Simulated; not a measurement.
Consider NiCl2, space group R-3m.

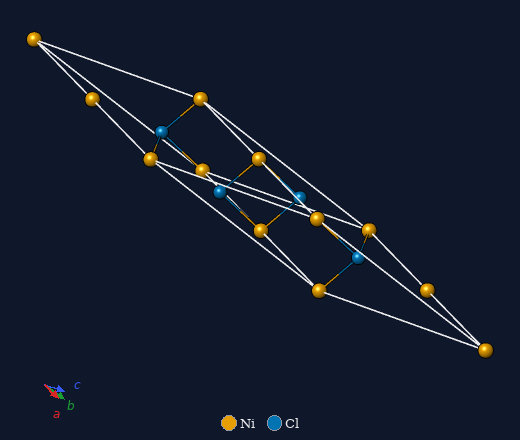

The structure (nickel orange, chlorine blue). Bonds to atoms that aren't drawn are left out. Some periodic images of atoms are drawn too.

It takes space group R-3m (No. 166, trigonal). The conventional cell has a = 3.543 Å, b = 3.543 Å, c = 17.335 Å, α = 90.00°, β = 90.00°, γ = 120.00°. Nearest to Ni lie 6 Cl at 2.50 Å. Nearest to Cl lie 3 Ni at 2.50 Å. Farther neighbours and most contacts between anions are not listed.

```yaml
crystal:
  lattice:
    - [3.54300, 2.04555, 11.55667]
    - [0.00000, 2.04555, 11.55667]
    - [1.77150, -1.02278, 11.55667]
  atoms:
    - { symbol: Ni, position: [0.00000, 0.00000, 0.00000] }
    - { symbol: Ni, position: [0.50000, 0.00000, 0.00000] }
    - { symbol: Cl, position: [0.87500, 0.25000, 0.25000] }
    - { symbol: Cl, position: [0.37500, 0.25000, 0.25000] }
    - { symbol: Cl, position: [0.62500, 0.75000, 0.75000] }
    - { symbol: Cl, position: [0.12500, 0.75000, 0.75000] }
```

Method: PBE with U = 6 eV on Ni d; plane-wave spin-polarised DFT, collinear, PAW, exchange couplings from one run's states; PAW set soft_1. Settings: cutoff 420 eV, 4×8×8 k-mesh, Fermi-Dirac occupations, smearing width 0.05 eV, search for lower states off, 6×12×12 mesh for the sums, bands up to c64, PAW set soft 1, starting moments 1.7 -1.7 0 0 0 0 μB. Functional: PBE with U = 6 eV on Ni d. Couplings at constrained moments. The cell is a database entry; whether it is the phase that this substance takes at low temperature was not checked, so the results belong to this structure alone. The program's own search for lower states was off in the run that this rests on.

Adiabatic magnons with no anisotropy gap and no damping.

The database entry behind the starting cell differs from later determinations by our own check (an axis about 1.8 % long against later determinations), so it need not match the best structure at ambient conditions.

Question: Predict the magnon branches.

Without anisotropy a common turn of all spins costs nothing, so the lowest branch starts at zero at Γ. It rises linearly in q, as in an antiferromagnet. The highest branch reaches 13.9 meV on this path, at L. No branch goes negative on this path.

The magnon branches at the labelled points (meV):

```csv
point,branch 1,branch 2
Γ,0.0,0.0
T,1.6,1.6
H2,12.5,12.5
H0,12.5,12.5
L,13.9,13.9
Γ,0.0,0.0
S0,12.5,12.5
```

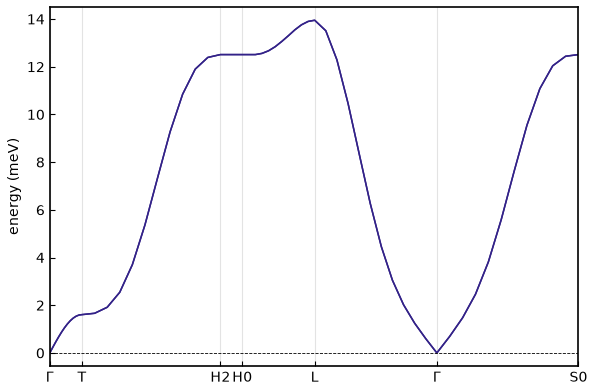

Magnon branches along the path.

Measured cost: 41 min on 4 threads of Arm Neoverse N1, shared host (SCF, exchange couplings and bands, from a saved state, PBE+U, spin-polarised, NiCl2, 6 atoms, k-mesh 4×8×8, cutoff 420 eV). The earlier runs whose files it reads are not counted.

[Logs and program files are shortened in this print: banners, set-up blocks, solver, clock and traceback lines can be left out without a mark of their own.]

[Logs are printed without paths, hosts, clocks, repeated set-up lines and the standing remarks that a program may print on its own settings, such as how far it seeks lower states.]

[Hosts, paths, dates, database ids (printed as entryN), source tags and the programs' standing remarks are cut or masked in the printed files.]

[Where a cell is said to come from a database of computed structures, the database is the Materials Project.]
